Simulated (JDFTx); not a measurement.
System: FeO, space group Fm-3m (No. 225).

The given structure:
```xyz
2
Lattice="0.0000 2.1554 2.1554 2.1554 0.0000 2.1554 2.1554 2.1554 0.0000" Properties=species:S:1:pos:R:3 pbc="T T T"
Fe    0.0000    0.0000    0.0000
O     2.1554    2.1554    2.1554
```

How it was computed, with JDFTx 1.7.0 (patched build): plane-wave DFT, collinear spins; energies at scaled volumes of the given cell, shape and fractions fixed, counted from the fit's minimum, third-order Birch-Murnaghan fit. Level: PBEsol, collinear spin.

- k mesh: 11×11×11
- occupations: Fermi–Dirac
- smearing width: 0.05 eV
- potentials: PseudoDojo SR PBEsol 0.4.1 standard
- wave cutoff: 1225 eV
- density cutoff: 9796 eV

Describe the result: the energy against volume. The volume takes the values 9.41, 9.61, 9.81, 10.01, 10.21, 10.41, 10.61 Å³/atom.

A third-order Birch–Murnaghan fit gives V0 = 9.54 Å³/atom, B0 = 209 GPa and B′ = 4.5. The energy is 1.10 meV/atom at volume 9.41 Å³/atom and 65.15 meV/atom at 10.61 Å³/atom; the lowest computed point is at volume 9.61 Å³/atom (0.38 meV/atom), in a single well.

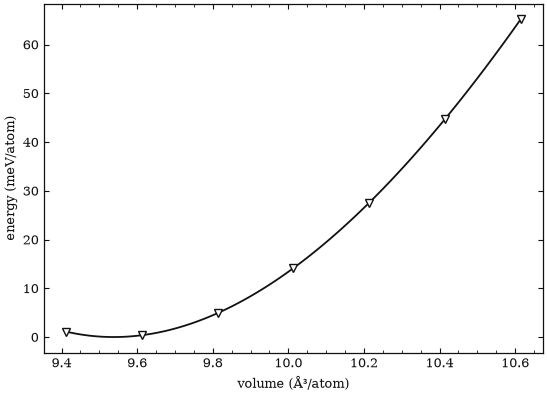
